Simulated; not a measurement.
# C: what a guessed cell relaxes into, part 3 of 4

Where does this trial cell of C go when cell and atoms are let free, and does the end survive a random kick?

DFT PBE, scalar-relativistic, plane waves, PAW. The steps go on from the part before.

## Step 10: Kicked and relaxed without symmetry

Atoms are moved at random (σ = 0.15 Å a coordinate) and the cell is strained at random (σ = 1.5 % a component).

The input, input.yaml:

```yaml
crystal:
  lattice:
    - [-2.0027383468, -2.1610835798, -0.0395555592]
    - [1.8517414139, -0.0479244244, -3.1720099683]
    - [4.237174753, -2.1887064789, 3.2084579871]
  atoms:
    - { symbol: C, position: [1.0056193106, 0.7609970071, 0.0577360354] }
    - { symbol: C, position: [0.5051540903, 0.3651344519, 0.5523571755] }
    - { symbol: C, position: [0.2557598321, 0.8724225664, 0.2661877462] }
    - { symbol: C, position: [0.8577793864, 0.3839045027, 0.8445481873] }
    - { symbol: C, position: [0.583244315, 0.3302364187, 0.0366068503] }
    - { symbol: C, position: [0.0380878805, 0.9326767028, 0.4811546081] }
    - { symbol: C, position: [0.5243228929, 0.7402595483, 0.4070400652] }
    - { symbol: C, position: [0.144588192, 0.2525541019, 0.9925546319] }
basis:
  ecutwfc: 420
kpoints:
  mp_grid: { grid: [6, 4, 4] }
hamiltonian:
  xc: pbe
scf:
  occupations: { method: gaussian, width: 0.1 }
  lower_state_search: "off"
output:
  forces: true
  stress: true
  eigenvalues: true
relax:
  adjacent_minimum: "off"
  f_tol: 0.025
  max_steps: 60
  cell: { stress_tol: 0.25 }
```

On the command line:

```console
$ dft run input.yaml --threads 1 --pin off --max-ram 2560MiB --backend cpu --events-out ev --progress --plain --runs-dir out
```

The log of the run:

```text
Warning: RAYON_NUM_THREADS=1 ignored (pool sized by the plan → 1); use --threads N
Engine: dft, x86_64-unknown-linux-gnu
Pseudopotentials: kind: paw
Pseudopotential: C, paw, valence charge 4, recommended cutoff 420 eV (normal), C.paw
Functional definition: PBE
  parameter kappa = 0.804
  parameter beta = 0.06672455060314922
  exchange = pbe_x(kappa = kappa, mu = beta*pi^2/3)
  correlation = pbe_c(beta = beta)
Crystal: 8 atoms, lattice volume = 56.250 Å³
Basis set: ecut = 420 eV, 1083 PW (Γ), exchange–correlation on 40×50×80 points (8 copies of the dense FFT grid, shifted against one another)
Bands: 24, of which v1, the nominal top of the filled ones, is band 16 counted from 1 (15 counted from 0)
Symmetry: 1 space group operations
Space group: P1 (ITA 1), of the structure as read, at distance tolerance 3.8e-5 Å
k-points: 52 of 96 (time reversal used)
Non-local potential: C, projectors of the file, l = 0: 2, l = 1: 2, l = 2: 1
PAW form: soft (Blöchl's): semilocal exchange-correlation on the pseudo side does not see the compensation charge
PAW one-centre angular grid: C, 110 points (default); XC on 64 Gauss nodes
Initial density: superposition of atomic densities (neutral atoms: chi_scale 0, normalization atom), corrected by the library's trained network
Initial wavefunctions: pseudopotential atomic-orbital guess
Functional: x = pbe(κ = 0.804, μ = 0.2195149727645171), c = pbe(β = 0.06672455060314922)
SCF iter   1: F=—  HF=-1986.735469 eV  |F-HF|=—  |Δ(HF+E_count)|=         —  Δρ=2.17e-2  dr2=1.74e-1  ethr=1.77e-3  ⟨swp⟩=5.7  Hψ=6096  notcnv=0  defer=27
preconditioner: auto → Kerker (q_TF=auto, 2.483 Å⁻¹)  [metal: Δε(μ)=0.032 eV  Ē_g=13.859 eV  σ=0.100 eV  W_gap=0.18  n_scr=16 (ndim 8)  ℏωp=28.0 eV  f_vac=0.002  D(μ)=2.46/eV (n_scr^D=24)]
SCF iter   2: F=—  HF=-1986.715508 eV  |F-HF|=—  |Δ(HF+E_count)|=   2.00e-2  Δρ=1.17e-2  dr2=5.48e-2  ethr=5.44e-4  ⟨swp⟩=1.0  Hψ=1664  notcnv=0  defer=29
SCF iter   3: F=—  HF=-1986.708056 eV  |F-HF|=—  |Δ(HF+E_count)|=   7.45e-3  Δρ=1.46e-3  dr2=1.64e-3  ethr=1.71e-4  ⟨swp⟩=2.7  Hψ=1921  notcnv=0  defer=29
SCF iter   4: F=—  HF=-1986.708255 eV  |F-HF|=—  |Δ(HF+E_count)|=   1.99e-4  Δρ=3.94e-4  dr2=2.28e-4  ethr=5.11e-6  ⟨swp⟩=2.1  Hψ=1949  notcnv=0  defer=29
SCF iter   5: F=—  HF=-1986.708260 eV  |F-HF|=—  |Δ(HF+E_count)|=   5.55e-6  Δρ=1.25e-4  dr2=2.19e-5  ethr=7.13e-7  ⟨swp⟩=2.8  Hψ=1782  notcnv=0  defer=29
SCF iter   6: F=—  HF=-1986.708267 eV  |F-HF|=—  |Δ(HF+E_count)|=   6.22e-6  Δρ=3.68e-5  dr2=1.44e-6  ethr=6.84e-8  ⟨swp⟩=3.0  Hψ=1964  notcnv=0  defer=29
SCF iter   7: F=—  HF=-1986.708267 eV  |F-HF|=—  |Δ(HF+E_count)|=   1.58e-7  Δρ=1.13e-5  dr2=1.39e-7  ethr=4.51e-9  ⟨swp⟩=2.7  Hψ=1991  notcnv=0  defer=29
SCF iter   8: F=-1986.708267 eV  HF=-1986.708267 eV  |F-HF|=7.50e-9  |Δ(HF+E_count)|=   5.44e-8  Δρ=3.56e-6  dr2=1.16e-8  ethr=3.13e-10  ⟨swp⟩=8.8  Hψ=4810  notcnv=0
SCF 1 converged in 8 iterations: F = -1986.708267 eV  dr2 = 1.16e-8
relax step   1: F+E_penalty+E_count = -1986.70826687 eV  Δ(F+E_penalty+E_count) = +0.000e0 eV  max|allowed force component| = 1.387e1 eV/Å  Δτ_max = 0.0000 Å  P = +57.605 GPa  Ω = 56.250 Å³  (8 SCF iters, dr2 threshold 1.00e-7 eV, accepted)
[... from here on, the SCF cycles and remarks between the steps are left out, and one step in 2 is shown ...]
relax step   2: F+E_penalty+E_count = -1992.87081643 eV  Δ(F+E_penalty+E_count) = -6.163e0 eV  max|allowed force component| = 6.720e0 eV/Å  Δτ_max = 0.1677 Å  P = +9.982 GPa  Ω = 59.379 Å³  energy of the carried Pulay correction = -1.512e-2 eV  (7 SCF iters, dr2 threshold 8.00e-7 eV, accepted)
relax step   4: F+E_penalty+E_count = -1997.04255797 eV  Δ(F+E_penalty+E_count) = -1.060e0 eV  max|allowed force component| = 1.245e0 eV/Å  Δτ_max = 0.1971 Å  P = +3.781 GPa  Ω = 60.044 Å³  energy of the carried Pulay correction = -1.822e-2 eV  (7 SCF iters, dr2 threshold 8.00e-7 eV, accepted)
relax step   6: F+E_penalty+E_count = -1997.62945504 eV  Δ(F+E_penalty+E_count) = -2.544e-1 eV  max|allowed force component| = 1.220e0 eV/Å  Δτ_max = 0.0654 Å  P = -3.947 GPa  Ω = 63.371 Å³  energy of the carried Pulay correction = -3.326e-2 eV  (7 SCF iters, dr2 threshold 8.00e-7 eV, accepted)
relax step   8: F+E_penalty+E_count = -1998.31025215 eV  Δ(F+E_penalty+E_count) = -3.850e-1 eV  max|allowed force component| = 1.125e0 eV/Å  Δτ_max = 0.1403 Å  P = -3.024 GPa  Ω = 62.598 Å³  energy of the carried Pulay correction = -2.984e-2 eV  (7 SCF iters, dr2 threshold 8.00e-7 eV, accepted)
relax step  10: F+E_penalty+E_count = -1998.58911934 eV  Δ(F+E_penalty+E_count) = -2.611e-1 eV  max|allowed force component| = 9.073e-1 eV/Å  Δτ_max = 0.1369 Å  P = +3.529 GPa  Ω = 60.778 Å³  energy of the carried Pulay correction = -2.161e-2 eV  (7 SCF iters, dr2 threshold 8.00e-7 eV, accepted)
relax step  12: F+E_penalty+E_count = -1998.65611067 eV  Δ(F+E_penalty+E_count) = -3.607e-2 eV  max|allowed force component| = 3.988e-1 eV/Å  Δτ_max = 0.0194 Å  P = +2.317 GPa  Ω = 61.108 Å³  energy of the carried Pulay correction = -2.313e-2 eV  (6 SCF iters, dr2 threshold 8.00e-7 eV, accepted)
relax step  14: F+E_penalty+E_count = -1998.67170834 eV  Δ(F+E_penalty+E_count) = -1.560e-2 eV  max|allowed force component| = 1.599e-1 eV/Å  Δτ_max = 0.0156 Å  P = +0.423 GPa  Ω = 61.390 Å³  energy of the carried Pulay correction = -2.441e-2 eV  (8 SCF iters, accepted)
relax step  16: F+E_penalty+E_count = -1998.61602055 eV  Δ(F+E_penalty+E_count) = +6.038e-2 eV  max|allowed force component| = 1.345e0 eV/Å  Δτ_max = 0.0371 Å  P = +0.006 GPa  Ω = 61.455 Å³  energy of the carried Pulay correction = -2.470e-2 eV  (6 SCF iters, dr2 threshold 7.43e-7 eV, rejected (line search))
relax step  18: F+E_penalty+E_count = -1998.67883802 eV  Δ(F+E_penalty+E_count) = -5.903e-4 eV  max|allowed force component| = 4.256e-2 eV/Å  Δτ_max = 0.0068 Å  P = -0.061 GPa  Ω = 61.386 Å³  energy of the carried Pulay correction = -2.439e-2 eV  (6 SCF iters, dr2 threshold 6.14e-7 eV, accepted)
relax step  20: F+E_penalty+E_count = -1998.95059571 eV  Δ(F+E_penalty+E_count) = -2.715e-1 eV  max|allowed force component| = 3.844e-2 eV/Å  Δτ_max = 0.0000 Å  P = +3.326 GPa  Ω = 61.375 Å³  stress off target by 9.07e0 GPa  SCF on the basis re-selected at this cell (its energy is not comparable with the rows above)  (7 SCF iters)
relax step  22: F+E_penalty+E_count = -1999.07135150 eV  Δ(F+E_penalty+E_count) = -5.921e-2 eV  max|allowed force component| = 4.792e-1 eV/Å  Δτ_max = 0.0451 Å  P = -2.014 GPa  Ω = 63.042 Å³  energy of the carried Pulay correction = -8.165e-3 eV  (6 SCF iters, dr2 threshold 8.00e-7 eV, accepted)
relax step  24: F+E_penalty+E_count = -1999.36698386 eV  Δ(F+E_penalty+E_count) = -2.497e-1 eV  max|allowed force component| = 1.562e0 eV/Å  Δτ_max = 0.1575 Å  P = -1.177 GPa  Ω = 62.126 Å³  energy of the carried Pulay correction = -3.964e-3 eV  (8 SCF iters, dr2 threshold 8.00e-7 eV, accepted)
relax step  26: F+E_penalty+E_count = -1999.51991956 eV  Δ(F+E_penalty+E_count) = +9.739e-2 eV  max|allowed force component| = 4.977e0 eV/Å  Δτ_max = 0.1976 Å  P = +1.612 GPa  Ω = 58.651 Å³  energy of the carried Pulay correction = +9.251e-3 eV  (6 SCF iters, dr2 threshold 8.00e-7 eV, rejected (line search))
relax step  28: F+E_penalty+E_count = -2000.43635557 eV  Δ(F+E_penalty+E_count) = -1.555e-1 eV  max|allowed force component| = 5.954e-1 eV/Å  Δτ_max = 0.0973 Å  P = -0.705 GPa  Ω = 59.649 Å³  energy of the carried Pulay correction = +5.830e-3 eV  (7 SCF iters, dr2 threshold 8.00e-7 eV, accepted)
relax step  30: F+E_penalty+E_count = -2000.48424458 eV  Δ(F+E_penalty+E_count) = -4.789e-2 eV  max|allowed force component| = 5.372e-1 eV/Å  Δτ_max = 0.0447 Å  P = -0.988 GPa  Ω = 60.118 Å³  energy of the carried Pulay correction = +4.175e-3 eV  (7 SCF iters, accepted)
relax step  32: F+E_penalty+E_count = -2000.50079923 eV  Δ(F+E_penalty+E_count) = -1.655e-2 eV  max|allowed force component| = 9.371e-2 eV/Å  Δτ_max = 0.0158 Å  P = +0.268 GPa  Ω = 59.719 Å³  energy of the carried Pulay correction = +5.624e-3 eV  (7 SCF iters, accepted)
relax step  34: F+E_penalty+E_count = -2000.50128626 eV  Δ(F+E_penalty+E_count) = -1.816e-4 eV  max|allowed force component| = 9.750e-3 eV/Å  Δτ_max = 0.0007 Å  P = +0.002 GPa  Ω = 59.744 Å³  energy of the carried Pulay correction = +5.565e-3 eV  (6 SCF iters, dr2 threshold 4.28e-8 eV, accepted)
relax step  36: F+E_penalty+E_count = -2000.54524205 eV  Δ(F+E_penalty+E_count) = -1.068e-3 eV  max|allowed force component| = 3.317e-2 eV/Å  Δτ_max = 0.0035 Å  P = -0.160 GPa  Ω = 59.882 Å³  energy of the carried Pulay correction = -5.698e-4 eV  (6 SCF iters, dr2 threshold 8.00e-7 eV, accepted)
relax step  38: F+E_penalty+E_count = -2000.54593837 eV  Δ(F+E_penalty+E_count) = -3.885e-4 eV  max|allowed force component| = 1.316e-2 eV/Å  Δτ_max = 0.0000 Å  P = +0.001 GPa  Ω = 59.841 Å³  stress off target by 6.15e-2 GPa  SCF on the basis re-selected at this cell (its energy is not comparable with the rows above)  (7 SCF iters)
[... 1 line left out ...]
SCF converged after 7 iterations
Free energy (F): -2000.545938 eV
Harris-Foulkes:  -2000.545938 eV  (|F-HF|=4.55e-13)
Internal energy: -2000.545938 eV  (E = F + TS)
E sigma→0 (E₀):  -2000.545938 eV
Fermi energy:    9.518005 eV
--- Per-component energies (eV) ---
  E_band       = 5.050579
  E_kinetic    = 726.905555
  E_local      = -975.281950  (includes V_loc(G=0)·N_el)
  E_nonlocal   = 214.748899
  E_hartree    = 283.904578
  E_xc         = -384.455906
  E_vxc        = -476.498336  (∫ρ·V_xc dr)
  E_paw        = -793.267995  (= ΣΔE_a)
  E_vpaw       = -52.632805  (= ΣTr[D̂ρ^β])
  E_aug_tail   = 0.000063  (compensation charges beyond the density's cutoff)
  E_ewald      = -1073.099182
  E_smearing   = -0.000000  (= −TS)
  E_closure    = 0.000000  (closes the sum)
  Σ components = -2000.545938   (vs F -2000.545938, Δ=0.00e0)
--- Forces (eV/Å), atoms counted from 1 ---
  atom   1  C      0.00094590    -0.00507016     0.00495597
  atom   2  C     -0.00213834     0.00264373    -0.00381782
  atom   3  C      0.00899581    -0.00052154     0.00447876
  atom   4  C      0.00129447     0.00850312     0.00941725
  atom   5  C     -0.00796244     0.00006991    -0.01316038
  atom   6  C     -0.00774817    -0.00138933     0.00092587
  atom   7  C      0.00029313    -0.00369812    -0.00682839
  atom   8  C      0.00631954    -0.00053747     0.00402865
  max |Σ_I F_I| component: 1.25e-7 eV/Å
--- Stress (GPa, compression-positive) ---
        0.023288      -0.014011      -0.040404
       -0.014009      -0.037574      -0.018200
       -0.040403      -0.018200       0.018697
  P = ⅓ Tr σ = 0.0015 GPa (0.015 kbar)
--- Band table (eV; the first three rows and the last of 52) ---
  k-point 0: bands = ["-12.2178", "-7.5384", "-5.6161", "-4.5456", "-2.5313", "-0.9129", "0.4228", "0.6486", "1.3781", "2.1845", "2.8285", "3.3210", "4.6641", "5.2973", "5.9995", "7.0532", "10.5172", "13.4639", "14.4377", "15.5902", "15.9813", "16.5617", "17.2078", "18.2131"]
  k-point 1: bands = ["-12.1073", "-8.2761", "-5.1564", "-3.8869", "-2.4750", "-1.0483", "-0.1053", "0.6601", "1.2676", "2.4023", "2.6543", "3.7882", "4.4229", "5.1512", "6.0166", "7.1922", "10.2653", "13.3266", "14.6774", "15.1919", "15.5282", "16.6651", "17.9807", "18.5510"]
  k-point 2: bands = ["-11.9795", "-8.7989", "-5.0612", "-2.6749", "-2.1843", "-1.9065", "-0.6177", "0.9111", "1.0184", "2.4670", "3.0785", "3.5113", "4.4488", "5.2585", "5.5692", "7.5191", "10.0906", "13.2945", "14.7290", "15.0521", "15.1186", "17.1834", "17.7003", "18.6800"]
  k-point 51: bands = ["-11.0776", "-8.8681", "-5.3491", "-4.5042", "-3.6032", "-1.8696", "-1.3072", "-0.1626", "1.1150", "1.8366", "4.4070", "5.2438", "5.9822", "6.6666", "7.1854", "7.8507", "10.7791", "14.0625", "14.9104", "15.7950", "16.2822", "16.9789", "17.2157", "18.4369"]
--- Relaxed structure (35 steps of the walk, 30 accepted, 3 SCFs on fresh bases) ---
  F+E_penalty+E_count = -2000.54593837 eV   max|allowed force component| = 1.316e-2 eV/Å   (the final SCF, on the basis selected at the relaxed cell)
  cell:  # Å, volume = 59.8413 Å³
    - [-3.0556262640575675, -2.114943444179064, -0.17998510762416695]
    - [2.4461432587550807, 0.0956353369554081, -3.02620337098899]
    - [5.46933796717993, -1.0084214518616026, 3.0675046216569855]
  atoms:
    - { symbol: C, position: [0.9933010990857264, 0.8805199322171628, 0.022687636471694583] }
    - { symbol: C, position: [0.46629529075504, 0.2918386132071883, 0.564786574414453] }
    - { symbol: C, position: [0.17997045634764106, 0.7292923205856867, 0.285263920718297] }
    - { symbol: C, position: [0.777042847296821, 0.46979888144343024, 0.8616319469719012] }
    - { symbol: C, position: [0.6120756426356537, 0.4918045601596105, 0.017774321808190024] }
    - { symbol: C, position: [0.12333421749869795, 0.880681105497204, 0.4567286486532671] }
    - { symbol: C, position: [0.5596821069593366, 0.5641260862068505, 0.3782252642580984] }
    - { symbol: C, position: [0.2028542392210816, 0.3301238004828665, 1.0510869866040988] }
```

It took 2.8 min on 1 thread of Intel Xeon 6975P-C (Granite Rapids), shared host; peak memory 0.42 GiB.

Step by step:

```
step  energy from step 1 (eV/cell)  largest force component (eV/Å)  pressure (GPa)  volume (Å³)
   1                        0.0000                         13.8655           57.61        56.25
   2                       -6.1625                          6.7204            9.98        59.38
   3                       -9.2743                          4.3305           14.91        57.17
   4                      -10.3343                          1.2453            3.78        60.04
   5                      -10.6668                          0.7256           -1.26        62.04
   6                      -10.9212                          1.2201           -3.95        63.37
   7                      -11.2170                          1.3073           -5.02        63.84
   8                      -11.6020                          1.1250           -3.02        62.60
   9                      -11.6198                          1.9467            2.64        60.89
  10                      -11.8809                          0.9073            3.53        60.78
  11                      -11.9118                          0.6963           -5.64        62.67
  12                      -11.9478                          0.3988            2.32        61.11
  13                      -11.9021                          0.6619            0.49        61.37
  14                      -11.9634                          0.1599            0.42        61.39
  15                      -11.9681                          0.0903           -0.15        61.46
  16                      -11.9078                          1.3452            0.01        61.45
  17                      -11.9700                          0.0874            0.00        61.37
  18                      -11.9706                          0.0426           -0.06        61.39
  19                      -11.9708                          0.0194           -0.01        61.37
  20                      -12.2423                          0.0384            3.33        61.37
  21                      -12.3039                          0.4952            3.11        61.81
  22                      -12.3631                          0.4792           -2.01        63.04
  23                      -12.4091                          0.4523           -1.29        62.88
  24                      -12.6587                          1.5624           -1.18        62.13
  25                      -12.9090                          2.8721           -3.71        60.95
  26                      -12.8117                          4.9770            1.61        58.65
  27                      -13.5726                          1.8036            1.08        59.68
  28                      -13.7281                          0.5954           -0.71        59.65
  29                      -13.3288                          2.1984           -2.10        60.05
  30                      -13.7760                          0.5372           -0.99        60.12
  31                      -13.6836                          1.8186           -0.94        59.96
  32                      -13.7925                          0.0937            0.27        59.72
  33                      -13.7928                          0.0262           -0.16        59.78
  34                      -13.7930                          0.0097            0.00        59.74
  35                      -13.8359                          0.0258            0.82        59.74
  36                      -13.8370                          0.0332           -0.16        59.88
  37                      -13.8373                          0.0131           -0.01        59.84
  38                      -13.8377                          0.0132            0.00        59.84
```

Step 1 is the start. Steps 20, 35, 38 each repeat the geometry before them on a plane-wave basis chosen anew, so the energy can jump there without any move. Steps 13, 16, 26, 29, 31 were tried and not accepted.

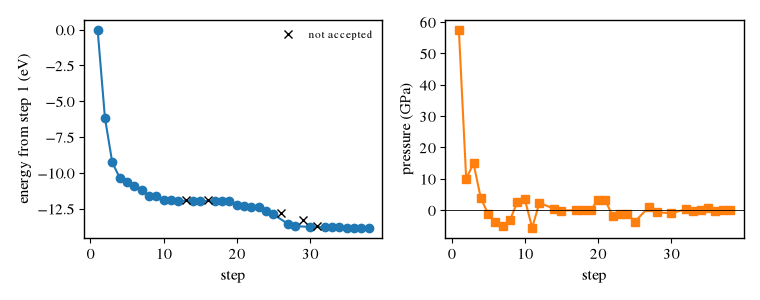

Energy and pressure along the relaxation.

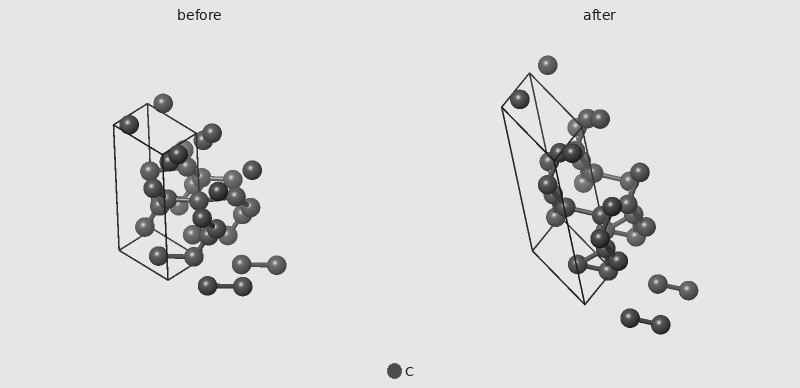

Before and after, at one scale.

|  | before | after | change |
| --- | --- | --- | --- |
| a (Å) | 2.947 | 3.721 | +26.3 % |
| b (Å) | 3.673 | 3.892 | +6.0 % |
| c (Å) | 5.748 | 6.351 | +10.5 % |
| α (°) | 96.05 | 80.69 | -16.0 % |
| β (°) | 103.25 | 129.82 | +25.7 % |
| γ (°) | 108.75 | 119.50 | +9.9 % |
| volume (Å³/atom) | 7.03 | 7.48 | +6.4 % |
| shortest distance (Å) | 1.189 | 1.372 | +15.4 % |
| space group (0.01 Å) | P1 | P1 | same |

Against the unmoved cell on the same mesh the energy changed by -584.7 meV/atom and the volume by +7.1 %. At a tolerance of 0.1 Å, which suits this loose relaxation, its space group is P1. The end is relaxed again on a finer mesh, to see whether the gain is real.

## Step 11: The kicked end on a coarse mesh

The end of the kicked run is made exact in the group found at a tolerance of 0.05 Å and reduced to its primitive cell.

The input, input.yaml:

```yaml
crystal:
  lattice:
    - [3.7205150553, 0.0, 0.0]
    - [1.8035516052, 3.3876128665, 0.0]
    - [0.3465571983, 1.1208418324, 4.7479251362]
  atoms:
    - { symbol: C, position: [0.9099064696, 0.1194800678, 0.0226876365] }
    - { symbol: C, position: [0.3903298969, 0.7081613868, 0.5647865744] }
    - { symbol: C, position: [0.834585785, 0.2707076794, 0.2852639207] }
    - { symbol: C, position: [0.5543879811, 0.5302011186, 0.861631947] }
    - { symbol: C, position: [0.8975032393, 0.5081954398, 0.0177743218] }
    - { symbol: C, position: [0.2140755367, 0.1193188945, 0.4567286487] }
    - { symbol: C, position: [0.3826692435, 0.4358739138, 0.3782252643] }
    - { symbol: C, position: [0.1783565479, 0.6698761995, 0.0510869866] }
basis:
  ecutwfc: 420
kpoints:
  mp_grid: { grid: [6, 6, 4] }
hamiltonian:
  xc: pbe
scf:
  occupations: { method: gaussian, width: 0.1 }
  lower_state_search: "off"
output:
  forces: true
  stress: true
  eigenvalues: true
```

On the command line:

```console
$ dft run input.yaml --threads 1 --pin off --max-ram 2560MiB --backend cpu --events-out ev --progress --plain --runs-dir out
```

The log of the run, shortened:

```text
Warning: RAYON_NUM_THREADS=1 ignored (pool sized by the plan → 1); use --threads N
[...]
Pseudopotentials: kind: paw
Pseudopotential: C, paw, valence charge 4, recommended cutoff 420 eV (normal), C.paw
Functional definition: PBE
[...]
Crystal: 8 atoms, lattice volume = 59.841 Å³
Basis set: ecut = 420 eV, 1181 PW (Γ), exchange–correlation on 50×54×72 points (8 copies of the dense FFT grid, shifted against one another)
[...]
  atom   5  C     -0.00537149    -0.01093179    -0.00813999
  atom   6  C     -0.00741870     0.00822775    -0.00014821
  atom   7  C     -0.00219314    -0.00834252    -0.00150093
  atom   8  C      0.00434439    -0.00191200     0.00660435
[...]
--- Stress (GPa, compression-positive) ---
       -0.017246      -0.016156       0.010397
       -0.016155       0.012882       0.028812
        0.010398       0.028807      -0.000047
  P = ⅓ Tr σ = -0.0015 GPa (-0.015 kbar)
--- Band table (eV; the first three rows and the last of 76) ---
[... band rows left out ...]
[...]
```

Wall time 5.7 s (1 thread of Intel Xeon 6975P-C (Granite Rapids), shared host); peak memory 0.41 GiB.

From the probe: pressure 0.0 GPa, largest force 0.01 eV/Å, gap on this mesh 1.12 eV. The coarse relaxation is skipped.

(Part 3 of 4 ends here.)
